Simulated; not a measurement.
**Geometry relaxation, with input and output: Mg$_{3}$O$_{4}$ (part 1 of 3)**

System: Mg$_{3}$O$_{4}$ (slab, 7 atoms in the cell).
Method: DFT PBE, scalar-relativistic, plane waves, PAW, PAW set soft_1, spin-polarised.

The structure derives from an entry of the Crystallography Open Database. The input holds or restrains some coordinates. Forces given for the steps count only the free coordinates. Figures and captions count atoms from 1; the log counts them from 0 in places.

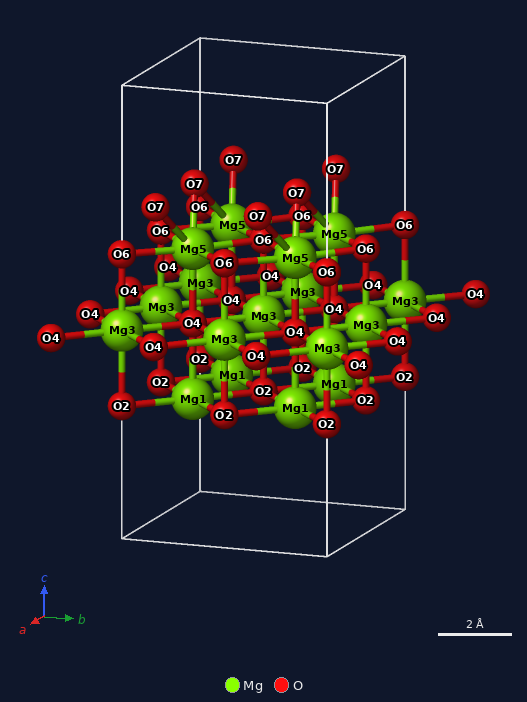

*The starting structure (ball-and-stick view of the 2 × 2 repeat of the cell, with the vacuum cut short, seen slightly off an axis; bonded neighbours outside the cell are drawn too; atoms are numbered from 1 in the order of the input). An atom can appear more than once, as a periodic image.*

Input:
```yaml
crystal:
  lattice:
    - [3.0085896345, 0.0, 0.0]
    - [0.0, 3.0085896345, 0.0]
    - [0.0, 0.0, 19.7799623498]
  atoms:
    - { symbol: Mg, position: [0.5, 0.5, 0.2022248541] }
    - { symbol: O, position: [0.0, 0.0, 0.2022248541] }
    - { symbol: Mg, position: [0.0, 0.0, 0.3100331121] }
    - { symbol: O, position: [0.5, 0.5, 0.3095409237] }
    - { symbol: Mg, position: [0.5, 0.5, 0.4161289127] }
    - { symbol: O, position: [0.0, 0.0, 0.4186035445] }
    - { symbol: O, position: [0.125, 0.375, 0.4945532165], spin: 2.0 }
basis:
  ecutwfc: 420
kpoints:
  mp_grid: { grid: [9, 9, 1] }
hamiltonian:
  xc: pbe
  pseudopotentials: { kind: paw, paw: { folder: soft_1 } }
scf:
  occupations: { method: gaussian, width: 0.05 }
output:
  forces: true
  eigenvalues: true
  populations: true
magnetization:
  spin_polarized: true
relax:
  adjacent_minimum: "off"
  f_tol: 0.025
  max_steps: 16
  constraints: [{ sites: [0, 1, 2, 3, 4, 5] }, { sites: [6], fix: xy }]
efield:
  axis: 3
  dipole_correction: true
  ramp_width: 0.04
```

Machine: 2 threads of Intel Xeon (Sapphire Rapids), 64 GiB of memory available, shared host.

Launch command:
```bash
dft run input.yaml --threads 2 --pin off --max-ram 6144MiB --backend cpu --events-out ev --progress --plain --runs-dir out
```

Output:
```
Engine: dft, x86_64-unknown-linux-gnu
Pseudopotentials: kind: paw
Pseudopotential: Mg, paw, valence charge 10, recommended cutoff 420 eV (normal), [file]
Pseudopotential: O, paw, valence charge 6, recommended cutoff 420 eV (normal), [file]
Functional definition: PBE
  parameter kappa = 0.804
  parameter beta = 0.06672455060314922
  exchange = pbe_x(kappa = kappa, mu = beta*pi^2/3)
  correlation = pbe_c(beta = beta)
Crystal: 7 atoms, lattice volume = 179.041 Å³
Basis set: ecut = 420 eV, 3443 PW (Γ), exchange–correlation on 48×48×270 points (8 copies of the dense FFT grid, shifted against one another)
Bands: 35, of which v1, the nominal top of the filled ones, is band 27 counted from 1 (26 counted from 0)
Symmetry: 1 space group operations
k-points: 41 of 81 (time reversal used)
Non-local potential: Mg, projectors of the file, l = 0: 3, l = 1: 2, l = 2: 1
Non-local potential: O, projectors of the file, l = 0: 2, l = 1: 2, l = 2: 1
PAW form: soft (Blöchl's): semilocal exchange-correlation on the pseudo side does not see the compensation charge
PAW one-centre angular grid: Mg, 110 points (default); XC on 64 Gauss nodes
PAW one-centre angular grid: O, 110 points (default); XC on 64 Gauss nodes
Initial density: superposition of atomic densities (neutral atoms: chi_scale 0, normalization atom)
Starting moments: Σ|m| = 2 μB on 1 of 7 sites
Initial wavefunctions: pseudopotential atomic-orbital guess
Functional: x = pbe(κ = 0.804, μ = 0.2195149727645171), c = pbe(β = 0.06672455060314922)
SCF iter   1: F=—  HF=-8048.601967 eV  |F-HF|=—  |Δ(HF+E_count)|=         —  Δρ=5.20e-2 (↑5.20e-2 ↓5.03e-2)  dr2=1.90e1  dr2_m=3.17e-1  M=2.000 μB ∫|m|=2.019 μB  β_m=0.30  ethr=3.10e-3  p=-0.000 e·Å  D=-8.91e-6 V/Å  ΔV_dip=0.00 eV  dr2_dipole=1.31e-2  V_vac-E_F(+/−)=9.07/9.07 eV  ⟨swp⟩=9.5  Hψ=15442  notcnv=0  defer=1
efield: sawtooth ramp at fractional position 0.8284 (placed from the atoms, in the widest stretch of the axis that holds none; the zero of the levels goes with the place), width 0.0400; the density the first Hamiltonian is built on has a dipole p = -0.000 e·Å; the dipole correction subtracts the counter field D = -8.91e-6 V/Å, which shifts the + side's vacuum level by +0.00 eV against the − side's; the planar-averaged density in the ramp window peaks in size at 1.0e-5 e/Å³
preconditioner: auto → Resta (q_TF=auto, 2.234 Å⁻¹)  ε∞=1.9  [insulator: Δε(μ)=0.196 eV  Ē_g=15.691 eV  σ=0.050 eV  W_gap=0.99  n_scr=34 (ndim 8)  ℏωp=15.2 eV  f_vac=0.555  D(μ)=0.03/eV (n_scr^D=0)  ε∞_Penn≈1.9  vacuum switching on, ρ_ref=1.8e-2 e/Å³]
spin=Collinear: Resta preconditioning applied to the charge; magnetization (m = ρ↑ − ρ↓) channel mixes plain (no charge-response kernel on spin).
SCF iter   2: F=—  HF=-8044.221451 eV  |F-HF|=—  |Δ(HF+E_count)|=    4.38e0  Δρ=3.19e-2 (↑1.59e-2 ↓3.19e-2)  dr2=2.97e0  dr2_m=4.52e-1  M=1.711 μB ∫|m|=1.755 μB  β_m=0.30  ethr=3.10e-3  p=-0.042 e·Å  D=-4.24e-2 V/Å  ΔV_dip=0.84 eV  dr2_dipole=2.56e-1  V_vac-E_F(+/−)=8.12/7.28 eV  ⟨swp⟩=3.1  Hψ=5735  notcnv=0  defer=237  κ⁻¹=1.0e0(r=1)
preconditioner: auto → LDOS  [metal: Δε(μ)=0.010 eV  Ē_g=14.467 eV  σ=0.050 eV  W_gap=0.11  n_scr=34 (ndim 8)  ℏωp=15.2 eV  f_vac=0.562  D(μ)=7.28/eV (n_scr^D=60)]
spin=Collinear: LDOS preconditioning applied to the charge; magnetization (m = ρ↑ − ρ↓) channel mixes plain (no charge-response kernel on spin).
SCF iter   3: F=—  HF=-8043.905209 eV  |F-HF|=—  |Δ(HF+E_count)|=   3.16e-1  Δρ=2.73e-2 (↑1.05e-2 ↓2.73e-2)  dr2=2.07e0  dr2_m=2.99e-1  M=1.571 μB ∫|m|=1.622 μB  β_m=0.30  ethr=3.10e-3  p=-0.144 e·Å  D=-1.46e-1 V/Å  ΔV_dip=2.89 eV  dr2_dipole=1.85e-1  V_vac-E_F(+/−)=7.94/5.06 eV  ⟨swp⟩=3.5  Hψ=4545  notcnv=0  defer=218  κ⁻¹=2.1e-2(r=2)
SCF iter   4: F=—  HF=-8043.803833 eV  |F-HF|=—  |Δ(HF+E_count)|=   1.01e-1  Δρ=1.53e-2 (↑1.53e-2 ↓1.07e-2)  dr2=4.91e-1  dr2_m=1.55e-1  M=1.999 μB ∫|m|=2.027 μB  β_m=1.00  ethr=3.10e-3  p=-0.249 e·Å  D=-2.51e-1 V/Å  ΔV_dip=4.97 eV  dr2_dipole=5.13e-4  V_vac-E_F(+/−)=8.28/3.30 eV  ⟨swp⟩=4.2  Hψ=5105  notcnv=0  defer=237  κ⁻¹=8.0e-3(r=3)
SCF iter   5: F=—  HF=-8043.788203 eV  |F-HF|=—  |Δ(HF+E_count)|=   1.56e-2  Δρ=6.47e-3 (↑5.91e-3 ↓6.47e-3)  dr2=2.00e-1  dr2_m=1.33e-2  M=2.000 μB ∫|m|=2.044 μB  β_m=0.30  ethr=9.10e-4  p=-0.228 e·Å  D=-2.31e-1 V/Å  ΔV_dip=4.56 eV  dr2_dipole=6.09e-3  V_vac-E_F(+/−)=7.93/3.37 eV  ⟨swp⟩=2.5  Hψ=4984  notcnv=0  defer=253  κ⁻¹=4.0e-3(r=4)
SCF iter   6: F=—  HF=-8043.783011 eV  |F-HF|=—  |Δ(HF+E_count)|=   5.19e-3  Δρ=3.73e-3 (↑3.73e-3 ↓2.78e-3)  dr2=4.81e-2  dr2_m=5.87e-3  M=2.000 μB ∫|m|=2.044 μB  β_m=1.00  ethr=3.70e-4  p=-0.226 e·Å  D=-2.28e-1 V/Å  ΔV_dip=4.52 eV  dr2_dipole=3.72e-3  V_vac-E_F(+/−)=7.80/3.28 eV  ⟨swp⟩=2.8  Hψ=3494  notcnv=0  defer=243  κ⁻¹=1.1e-3(r=5)
SCF iter   7: F=—  HF=-8043.792338 eV  |F-HF|=—  |Δ(HF+E_count)|=   9.33e-3  Δρ=2.08e-3 (↑2.08e-3 ↓1.43e-3)  dr2=1.79e-2  dr2_m=1.01e-3  M=2.000 μB ∫|m|=2.048 μB  β_m=1.00  ethr=8.90e-5  p=-0.229 e·Å  D=-2.32e-1 V/Å  ΔV_dip=4.59 eV  dr2_dipole=1.49e-3  V_vac-E_F(+/−)=7.72/3.13 eV  ⟨swp⟩=2.1  Hψ=3959  notcnv=0  defer=243  κ⁻¹=1.7e-4(r=6)
SCF iter   8: F=—  HF=-8043.800806 eV  |F-HF|=—  |Δ(HF+E_count)|=   8.47e-3  Δρ=8.91e-4 (↑8.91e-4 ↓6.86e-4)  dr2=1.59e-3  dr2_m=5.78e-4  M=2.000 μB ∫|m|=2.049 μB  β_m=1.00  ethr=3.32e-5  p=-0.231 e·Å  D=-2.33e-1 V/Å  ΔV_dip=4.61 eV  dr2_dipole=1.45e-4  V_vac-E_F(+/−)=7.69/3.07 eV  ⟨swp⟩=4.1  Hψ=4094  notcnv=0  defer=243  κ⁻¹=1.5e-5(r=7)
SCF iter   9: F=—  HF=-8043.803781 eV  |F-HF|=—  |Δ(HF+E_count)|=   2.98e-3  Δρ=4.59e-4 (↑4.59e-4 ↓4.15e-4)  dr2=3.60e-4  dr2_m=1.02e-4  M=2.000 μB ∫|m|=2.049 μB  β_m=1.00  ethr=2.94e-6  p=-0.232 e·Å  D=-2.34e-1 V/Å  ΔV_dip=4.64 eV  dr2_dipole=1.10e-5  V_vac-E_F(+/−)=7.67/3.03 eV  ⟨swp⟩=2.4  Hψ=4865  notcnv=0  defer=228  κ⁻¹=5.7e-6(r=8)
SCF iter  10: F=—  HF=-8043.805317 eV  |F-HF|=—  |Δ(HF+E_count)|=   1.54e-3  Δρ=1.46e-4 (↑1.19e-4 ↓1.46e-4)  dr2=4.30e-5  dr2_m=7.89e-6  M=2.000 μB ∫|m|=2.049 μB  β_m=1.20  ethr=6.67e-7  p=-0.232 e·Å  D=-2.35e-1 V/Å  ΔV_dip=4.64 eV  dr2_dipole=2.58e-6  V_vac-E_F(+/−)=7.66/3.02 eV  ⟨swp⟩=2.1  Hψ=4259  notcnv=0  defer=226
Mixer restart at iter 10: flushing history
spin-set hold released at iteration 10 (site moments contracting): the magnetisation degrees of freedom join the quasi-Newton model from the next iteration; the mixer history was flushed
SCF iter  11: F=—  HF=-8043.806100 eV  |F-HF|=—  |Δ(HF+E_count)|=   7.84e-4  Δρ=1.21e-4 (↑7.40e-5 ↓1.21e-4)  dr2=2.31e-5  dr2_m=1.86e-6  M=2.000 μB ∫|m|=2.049 μB  β_m=0.65  ethr=2.89e-8  p=-0.232 e·Å  D=-2.35e-1 V/Å  ΔV_dip=4.65 eV  dr2_dipole=1.20e-7  V_vac-E_F(+/−)=7.66/3.01 eV  ⟨swp⟩=17.1  Hψ=17759  notcnv=0
density mixer auto → msr1: a metal under ldos (density of states about μ 0.59 of a free-electron gas's, 34 screened modes)
SCF iter  12: F=—  HF=-8043.807020 eV  |F-HF|=—  |Δ(HF+E_count)|=   9.19e-4  Δρ=8.63e-5 (↑8.21e-5 ↓8.63e-5)  dr2=1.43e-5  dr2_m=6.83e-6  M=2.000 μB ∫|m|=2.049 μB  β_m=0.71  ethr=2.89e-8  p=-0.232 e·Å  D=-2.35e-1 V/Å  ΔV_dip=4.64 eV  dr2_dipole=2.03e-10  V_vac-E_F(+/−)=7.65/3.01 eV  ⟨swp⟩=11.8  Hψ=14421  notcnv=0
SCF iter  13: F=—  HF=-8043.807031 eV  |F-HF|=—  |Δ(HF+E_count)|=   1.16e-5  Δρ=6.50e-5 (↑6.02e-5 ↓6.50e-5)  dr2=1.52e-5  dr2_m=2.21e-6  M=2.000 μB ∫|m|=2.049 μB  β_m=0.64  ethr=2.64e-8  p=-0.232 e·Å  D=-2.35e-1 V/Å  ΔV_dip=4.64 eV  dr2_dipole=2.12e-8  V_vac-E_F(+/−)=7.65/3.00 eV  ⟨swp⟩=10.0  Hψ=12691  notcnv=0
SCF iter  14: F=-8043.807028 eV  HF=-8043.807030 eV  |F-HF|=1.35e-6  |Δ(HF+E_count)|=   1.39e-6  Δρ=3.20e-5 (↑2.19e-5 ↓3.20e-5)  dr2=2.29e-6  dr2_m=6.74e-7  M=2.000 μB ∫|m|=2.049 μB  ethr=2.64e-8  p=-0.232 e·Å  D=-2.35e-1 V/Å  ΔV_dip=4.64 eV  dr2_dipole=9.20e-9  V_vac-E_F(+/−)=7.65/3.00 eV  ⟨swp⟩=9.0  Hψ=11500  notcnv=0
SCF 1 converged in 14 iterations: F = -8043.807028 eV  dr2 = 2.29e-6
  greatest PAW one-centre occupation: 1.000 electrons in one spin orbital (limit 2), on the Mg atom at site 4 (counted from 0), in its partial waves of l = 0
relax step   1: F+E_penalty+E_count = -8043.80702842 eV  Δ(F+E_penalty+E_count) = +0.000e0 eV  max|allowed force component| = 2.024e0 eV/Å  Δτ_max = 0.0000 Å  (14 SCF iters, dr2 threshold 1.56e-5 eV, accepted)
Initial density: handed on by an earlier stage of this run
Starting moments: Σ|m| = 2 μB on 1 of 7 sites; this step starts from the density that it was given
Initial wavefunctions: those handed on with the density
iter 1 solved again at ethr=1.06e-4 eV; its pass at ethr=3.10e-3 eV (dr2=5.72e-2 eV) is discarded
SCF iter   1: F=—  HF=-8043.909040 eV  |F-HF|=—  |Δ(HF+E_count)|=         —  Δρ=8.73e-3 (↑1.35e-3 ↓8.73e-3)  dr2=5.47e-2  dr2_m=3.58e-2  M=2.000 μB ∫|m|=2.057 μB  β_m=1.20  ethr=1.06e-4  p=-0.232 e·Å  D=-2.35e-1 V/Å  ΔV_dip=4.64 eV  dr2_dipole=1.60e-3  V_vac-E_F(+/−)=7.51/2.86 eV  ⟨swp⟩=1.7  Hψ=8780  notcnv=0  defer=244
efield: sawtooth ramp at fractional position 0.8284 (handed on by an earlier solve), width 0.0400; the density the first Hamiltonian is built on has a dipole p = -0.232 e·Å; the dipole correction subtracts the counter field D = -2.35e-1 V/Å, which shifts the + side's vacuum level by +4.64 eV against the − side's; the planar-averaged density in the ramp window peaks in size at 1.1e-5 e/Å³
preconditioner: auto → Resta (q_TF=auto, 2.234 Å⁻¹)  ε∞=2.3  [insulator: Δε(μ)=0.719 eV  Ē_g=13.337 eV  σ=0.050 eV  W_gap=1.00  n_scr=34 (ndim 8)  ℏωp=15.2 eV  f_vac=0.576  D(μ)=0.00/eV (n_scr^D=0)  ε∞_Penn≈2.3  vacuum switching on, ρ_ref=1.3e-2 e/Å³]
spin=Collinear: Resta preconditioning applied to the charge; magnetization (m = ρ↑ − ρ↓) channel mixes plain (no charge-response kernel on spin).
SCF iter   2: F=—  HF=-8043.936490 eV  |F-HF|=—  |Δ(HF+E_count)|=   2.75e-2  Δρ=3.05e-3 (↑3.05e-3 ↓2.68e-3)  dr2=1.27e-2  dr2_m=1.52e-3  M=2.000 μB ∫|m|=2.052 μB  β_m=1.20  ethr=1.01e-4  p=-0.225 e·Å  D=-2.27e-1 V/Å  ΔV_dip=4.49 eV  dr2_dipole=5.25e-5  V_vac-E_F(+/−)=7.54/3.04 eV  ⟨swp⟩=2.2  Hψ=4132  notcnv=0  defer=244  κ⁻¹=1.0e0(r=1)
density mixer auto → broyden: gapped, with many states about μ (density of states about μ 0.45 of a free-electron gas's, 34 screened modes)
SCF iter   3: F=—  HF=-8043.936683 eV  |F-HF|=—  |Δ(HF+E_count)|=   1.93e-4  Δρ=1.89e-3 (↑1.88e-3 ↓1.89e-3)  dr2=5.99e-3  dr2_m=1.54e-5  M=2.000 μB ∫|m|=2.052 μB  β_m=1.20  ethr=2.35e-5  p=-0.226 e·Å  D=-2.29e-1 V/Å  ΔV_dip=4.52 eV  dr2_dipole=7.64e-5  V_vac-E_F(+/−)=7.58/3.05 eV  ⟨swp⟩=2.0  Hψ=3655  notcnv=0  defer=247  κ⁻¹=3.2e-2(r=2)
SCF iter   4: F=—  HF=-8043.936583 eV  |F-HF|=—  |Δ(HF+E_count)|=   9.96e-5  Δρ=8.92e-4 (↑7.85e-4 ↓8.92e-4)  dr2=1.72e-3  dr2_m=1.02e-4  M=2.000 μB ∫|m|=2.052 μB  β_m=1.20  ethr=1.11e-5  p=-0.230 e·Å  D=-2.32e-1 V/Å  ΔV_dip=4.59 eV  dr2_dipole=4.18e-5  V_vac-E_F(+/−)=7.61/3.01 eV  ⟨swp⟩=2.0  Hψ=3728  notcnv=0  defer=247  κ⁻¹=1.9e-2(r=3)
SCF iter   5: F=—  HF=-8043.936606 eV  |F-HF|=—  |Δ(HF+E_count)|=   2.31e-5  Δρ=3.67e-4 (↑3.31e-4 ↓3.67e-4)  dr2=2.89e-4  dr2_m=3.90e-6  M=2.000 μB ∫|m|=2.052 μB  β_m=1.20  ethr=3.19e-6  p=-0.229 e·Å  D=-2.32e-1 V/Å  ΔV_dip=4.58 eV  dr2_dipole=6.19e-6  V_vac-E_F(+/−)=7.61/3.03 eV  ⟨swp⟩=2.0  Hψ=3324  notcnv=0  defer=247  κ⁻¹=4.0e-3(r=4)
SCF iter   6: F=—  HF=-8043.936673 eV  |F-HF|=—  |Δ(HF+E_count)|=   6.67e-5  Δρ=1.67e-4 (↑1.67e-4 ↓1.58e-4)  dr2=6.91e-5  dr2_m=7.05e-7  M=2.000 μB ∫|m|=2.052 μB  β_m=1.20  ethr=1.85e-7  p=-0.229 e·Å  D=-2.31e-1 V/Å  ΔV_dip=4.57 eV  dr2_dipole=4.44e-9  V_vac-E_F(+/−)=7.61/3.04 eV  ⟨swp⟩=12.3  Hψ=14651  notcnv=0  κ⁻¹=3.5e-4(r=5)
SCF iter   7: F=-8043.936682 eV  HF=-8043.936680 eV  |F-HF|=1.76e-6  |Δ(HF+E_count)|=   6.95e-6  Δρ=5.00e-5 (↑5.00e-5 ↓4.54e-5)  dr2=5.92e-6  dr2_m=3.34e-7  M=2.000 μB ∫|m|=2.052 μB  ethr=1.28e-7  p=-0.229 e·Å  D=-2.31e-1 V/Å  ΔV_dip=4.57 eV  dr2_dipole=7.97e-10  V_vac-E_F(+/−)=7.61/3.04 eV  ⟨swp⟩=7.4  Hψ=11330  notcnv=0
SCF 2 converged in 7 iterations: F = -8043.936682 eV  dr2 = 5.92e-6
```

Cost: the PBE relaxation behind this (7 atoms in its input) needed 1.9 min of wall time on 2 threads of Intel Xeon Platinum 8488C (Sapphire Rapids). The machine was shared, and the program was a development build.
